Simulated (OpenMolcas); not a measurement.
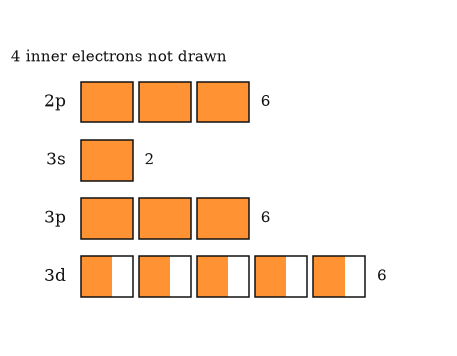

The outer shells of the leading configuration of the lowest level: a box for each of the 2l + 1 orbitals, shaded by the share of the shell that is filled, with the electron count at the right.

## Fe²⁺: multiconfigurational calculation (part 1 of 2)

System: Fe²⁺, among 6 point charges of −1 e at 2.01 Å, tetragonal octahedron (D4h), axial distortion 1.05, whose field is part of the energies.
Method: state-averaged CASSCF, active space 6 electrons in the shell 3d, basis ANO-RCC-VDZP, DKH2 scalar Hamiltonian, spin-orbit coupling by RASSI with atomic mean-field integrals (OpenMolcas).

## Output (extracts)
```
--- SEWARD ---
Basis set label: FE.ANO-RCC...5S4P2D1F.

      Electronic valence basis set:
      ------------------
      Associated Effective Charge  26.000000 au
      Associated Actual Charge     26.000000 au
      Nuclear Model: Point charge

      Shell  nPrim  nBasis  Cartesian Spherical Contaminant
         s      21       5        X
         p      15       4        X
         d      10       2                 X
         f       6       1                 X
                  Relativistic Douglas-Kroll-Hess integrals:
                    - DKH order of Hamiltonian: 2
                    - DKH order of Properties : 0
                  Atomic mean-field integrals
--- RASSCF ---
Wave function specifications:
      -----------------------------

      Number of closed shell electrons          18
      Number of electrons in active shells       6
      Max number of holes in RAS1 space          0
      Max nr of electrons in RAS3 space          0
      Number of inactive orbitals                9
      Number of active orbitals                  5
      Number of secondary orbitals              20
      Spin quantum number                      2.0
      State symmetry                             1
Orbital specifications:
      -----------------------

      Symmetry species                           1   2
                                                ag  au
      Frozen orbitals                            0   0
      Inactive orbitals                          3   6
      Active orbitals                            5   0
      RAS1 orbitals                              0   0
      RAS2 orbitals                              5   0
      RAS3 orbitals                              0   0
      Secondary orbitals                         7  13
      Deleted orbitals                           0   0
      Number of basis functions                 15  19
      Number of CSFs                             5
      Number of root(s) required                 5
      Iter CI   SX   CI       RASSCF       Energy    max ROT     max BLB   max BLB  Level Ln srch  Step   QN
          iter iter root      energy       change     param      element    value   shift minimum  type update
 Nr of preliminary CI iterations:   1
      Total energies have been shifted. Add                -1000.00 au
        1   1    6    0  -273.58610447    0.00E+00  -9.13E-02    8  15 1  1.75E-01*  0.13   0.00    SX    NO
        2   1    7    0  -273.61085574   -2.48E-02* -4.68E-02    6  12 2  1.65E-01*  0.32   0.00    SX    NO
        3   1    6    0  -273.62214848   -1.13E-02*  3.01E-02    4  10 2 -8.78E-02*  0.19   0.00    SX    NO
        4   1    6    0  -273.62544512   -3.30E-03*  2.06E-02    6  12 2  6.19E-02*  0.28   0.00    SX    NO
        5   1    6    0  -273.62723194   -1.79E-03* -7.79E-03    5  11 2 -4.07E-02*  0.22   0.61    QN   YES
        6   1    5    0  -273.62853553   -1.30E-03*  2.00E-04    4  10 2 -9.57E-04*  0.24   1.02    QN   YES
        7   1    5    0  -273.62853606   -5.32E-07*  1.06E-04    4  10 2 -7.18E-05   0.24   1.11    QN   YES
        8   1    4    0  -273.62853609   -2.50E-08*  4.89E-05    6  12 2  2.42E-05   0.24   1.31    QN   YES
        9   1    3    0  -273.62853609   -2.59E-09  -7.09E-06    6  12 2  9.52E-06   0.24   1.09    QN   YES
      Convergence after  9 iterations
       10   1    3    0  -273.62853609   -8.34E-11  -7.09E-06    6  12 2  1.44E-06   0.24   1.09    QN   YES
      Natural orbitals and occupation numbers for root  1
      sym 1:   2.000000   1.000000   1.000000   1.000000   1.000000
      Natural orbitals and occupation numbers for root  2
      sym 1:   1.000000   1.000000   1.000000   2.000000   1.000000
      Natural orbitals and occupation numbers for root  3
      sym 1:   2.000000   1.000000   1.000000   1.000000   1.000000
::    RASSCF root number  1 Total energy:  -1273.63494084
::    RASSCF root number  2 Total energy:  -1273.63494084
::    RASSCF root number  3 Total energy:  -1273.63228347
::    RASSCF root number  4 Total energy:  -1273.62288028
::    RASSCF root number  5 Total energy:  -1273.61763503
--- RASSCF ---
Wave function specifications:
      -----------------------------

      Number of closed shell electrons          18
      Number of electrons in active shells       6
      Max number of holes in RAS1 space          0
      Max nr of electrons in RAS3 space          0
      Number of inactive orbitals                9
      Number of active orbitals                  5
      Number of secondary orbitals              20
      Spin quantum number                      1.0
      State symmetry                             1
Orbital specifications:
      -----------------------

      Symmetry species                           1   2
                                                ag  au
      Frozen orbitals                            0   0
      Inactive orbitals                          3   6
      Active orbitals                            5   0
      RAS1 orbitals                              0   0
      RAS2 orbitals                              5   0
      RAS3 orbitals                              0   0
      Secondary orbitals                         7  13
      Deleted orbitals                           0   0
      Number of basis functions                 15  19
      Number of CSFs                            45
      Number of root(s) required                45
      Iter CI   SX   CI       RASSCF       Energy    max ROT     max BLB   max BLB  Level Ln srch  Step   QN
          iter iter root      energy       change     param      element    value   shift minimum  type update
 Nr of preliminary CI iterations:   1
      Total energies have been shifted. Add                -1000.00 au
        1   1    5    0  -273.47355074    0.00E+00   1.07E-02    8  15 1 -2.02E-02*  0.24   0.00    SX    NO
        2   1    6    0  -273.47414771   -5.97E-04* -4.52E-03    5  11 2 -2.11E-02*  0.21   0.00    SX    NO
        3   1    5    0  -273.47427353   -1.26E-04* -3.77E-03    4  12 2  1.02E-02*  0.23   0.00    SX    NO
        4   1    6    0  -273.47432878   -5.52E-05* -2.49E-03    5  11 2 -8.08E-03*  0.22   0.00    SX    NO
        5   1    5    0  -273.47435441   -2.56E-05* -1.02E-03    4  12 2  5.42E-03*  0.23   0.59    LS   YES
        6   1    5    0  -273.47437898   -2.46E-05* -3.41E-05    5  11 2 -1.10E-04*  0.22   1.00    QN   YES
        7   1    4    0  -273.47437900   -1.88E-08* -2.23E-05    6  10 2 -3.10E-05   0.22   1.31    QN   YES
        8   1    3    0  -273.47437900   -1.41E-09  -6.17E-06    6   9 1 -3.77E-06   0.22   1.05    QN   YES
      Convergence after  8 iterations
        9   1    3    0  -273.47437900   -4.80E-11  -6.17E-06    4  12 2  1.67E-06   0.22   1.05    QN   YES
      Natural orbitals and occupation numbers for root  1
      sym 1:   1.250801   1.722641   0.905924   1.684340   0.436293
      Natural orbitals and occupation numbers for root  2
      sym 1:   1.684340   1.250801   0.905924   1.722641   0.436293
      Natural orbitals and occupation numbers for root  3
      sym 1:   1.181207   1.723013   0.345403   1.723013   1.027364
::    RASSCF root number  1 Total energy:  -1273.53795906
::    RASSCF root number  2 Total energy:  -1273.53795906
::    RASSCF root number  3 Total energy:  -1273.53678361
::    RASSCF root number  4 Total energy:  -1273.53327922
::    RASSCF root number  5 Total energy:  -1273.53313550
::    RASSCF root number  6 Total energy:  -1273.53313550
::    RASSCF root number  7 Total energy:  -1273.52855641
::    RASSCF root number  8 Total energy:  -1273.52807231
::    RASSCF root number  9 Total energy:  -1273.52807231
::    RASSCF root number 10 Total energy:  -1273.52471786
::    RASSCF root number 11 Total energy:  -1273.52466477
::    RASSCF root number 12 Total energy:  -1273.51840569
::    RASSCF root number 13 Total energy:  -1273.51840569
::    RASSCF root number 14 Total energy:  -1273.51821774
::    RASSCF root number 15 Total energy:  -1273.51402710
::    RASSCF root number 16 Total energy:  -1273.51295018
::    RASSCF root number 17 Total energy:  -1273.51295018
::    RASSCF root number 18 Total energy:  -1273.50966720
::    RASSCF root number 19 Total energy:  -1273.50942887
::    RASSCF root number 20 Total energy:  -1273.50942887
::    RASSCF root number 21 Total energy:  -1273.50837865
::    RASSCF root number 22 Total energy:  -1273.50595911
::    RASSCF root number 23 Total energy:  -1273.50595911
::    RASSCF root number 24 Total energy:  -1273.50592064
::    RASSCF root number 25 Total energy:  -1273.50086500
::    RASSCF root number 26 Total energy:  -1273.49958547
::    RASSCF root number 27 Total energy:  -1273.49495351
::    RASSCF root number 28 Total energy:  -1273.49437961
::    RASSCF root number 29 Total energy:  -1273.49386791
::    RASSCF root number 30 Total energy:  -1273.49386791
--- RASSCF ---
Wave function specifications:
      -----------------------------

      Number of closed shell electrons          18
      Number of electrons in active shells       6
      Max number of holes in RAS1 space          0
      Max nr of electrons in RAS3 space          0
      Number of inactive orbitals                9
      Number of active orbitals                  5
      Number of secondary orbitals              20
      Spin quantum number                      0.0
      State symmetry                             1
Orbital specifications:
      -----------------------

      Symmetry species                           1   2
                                                ag  au
      Frozen orbitals                            0   0
      Inactive orbitals                          3   6
      Active orbitals                            5   0
      RAS1 orbitals                              0   0
      RAS2 orbitals                              5   0
      RAS3 orbitals                              0   0
      Secondary orbitals                         7  13
      Deleted orbitals                           0   0
      Number of basis functions                 15  19
      Number of CSFs                            50
      Number of root(s) required                50
      Iter CI   SX   CI       RASSCF       Energy    max ROT     max BLB   max BLB  Level Ln srch  Step   QN
          iter iter root      energy       change     param      element    value   shift minimum  type update
 Nr of preliminary CI iterations:   1
      Total energies have been shifted. Add                -1000.00 au
        1   1    4    0  -273.39771262    0.00E+00   4.38E-03    6  13 1 -8.12E-03*  0.22   0.00    SX    NO
        2   1    5    0  -273.39785666   -1.44E-04* -2.08E-03    4  12 2 -1.06E-02*  0.21   0.00    SX    NO
        3   1    5    0  -273.39788845   -3.18E-05* -1.70E-03    4  12 2  5.35E-03*  0.22   0.00    SX    NO
        4   1    5    0  -273.39790284   -1.44E-05*  1.16E-03    4  12 2 -4.26E-03*  0.21   0.00    SX    NO
        5   1    5    0  -273.39790988   -7.04E-06*  4.80E-04    4  12 2  2.93E-03*  0.21   0.58    LS   YES
        6   1    4    0  -273.39791708   -7.20E-06* -1.65E-05    4  12 2 -5.21E-05   0.21   1.00    QN   YES
        7   1    4    0  -273.39791709   -4.10E-09  -1.15E-05    4  12 2 -1.26E-05   0.21   1.34    QN   YES
      Convergence after  7 iterations
        8   1    4    0  -273.39791709   -3.70E-10  -1.15E-05    6   9 1 -1.89E-06   0.21   1.34    QN   YES
      Natural orbitals and occupation numbers for root  1
      sym 1:   1.872064   1.872064   0.203564   1.868865   0.183442
      Natural orbitals and occupation numbers for root  2
      sym 1:   1.190920   1.746899   0.832784   1.889302   0.340094
      Natural orbitals and occupation numbers for root  3
      sym 1:   1.889302   1.190920   0.832784   1.746899   0.340094
::    RASSCF root number  1 Total energy:  -1273.49613851
::    RASSCF root number  2 Total energy:  -1273.48999435
::    RASSCF root number  3 Total energy:  -1273.48999435
::    RASSCF root number  4 Total energy:  -1273.48930132
::    RASSCF root number  5 Total energy:  -1273.48357076
::    RASSCF root number  6 Total energy:  -1273.48357076
::    RASSCF root number  7 Total energy:  -1273.48283750
::    RASSCF root number  8 Total energy:  -1273.47839855
::    RASSCF root number  9 Total energy:  -1273.47529463
::    RASSCF root number 10 Total energy:  -1273.47477134
::    RASSCF root number 11 Total energy:  -1273.47406843
::    RASSCF root number 12 Total energy:  -1273.47374183
::    RASSCF root number 13 Total energy:  -1273.47237893
::    RASSCF root number 14 Total energy:  -1273.47237893
::    RASSCF root number 15 Total energy:  -1273.47039444
::    RASSCF root number 16 Total energy:  -1273.47039444
::    RASSCF root number 17 Total energy:  -1273.46966447
::    RASSCF root number 18 Total energy:  -1273.46592509
::    RASSCF root number 19 Total energy:  -1273.46583405
::    RASSCF root number 20 Total energy:  -1273.46051094
::    RASSCF root number 21 Total energy:  -1273.46037619
::    RASSCF root number 22 Total energy:  -1273.46037619
::    RASSCF root number 23 Total energy:  -1273.44107277
::    RASSCF root number 24 Total energy:  -1273.43725385
::    RASSCF root number 25 Total energy:  -1273.43418860
::    RASSCF root number 26 Total energy:  -1273.43418860
::    RASSCF root number 27 Total energy:  -1273.42449517
::    RASSCF root number 28 Total energy:  -1273.42246419
::    RASSCF root number 29 Total energy:  -1273.40083123
::    RASSCF root number 30 Total energy:  -1273.40036760
```

(Continued in part 2.) Outcome of the run: converged.

Cost: the OpenMolcas run behind this took 19 s of wall time on one thread of Arm Neoverse V2. The command was `OMP_NUM_THREADS=1 MOLCAS_MEM=1689 MOLCAS_PROJECT=a pymolcas a.inp > a.log`. The host was shared, so the time is rough.
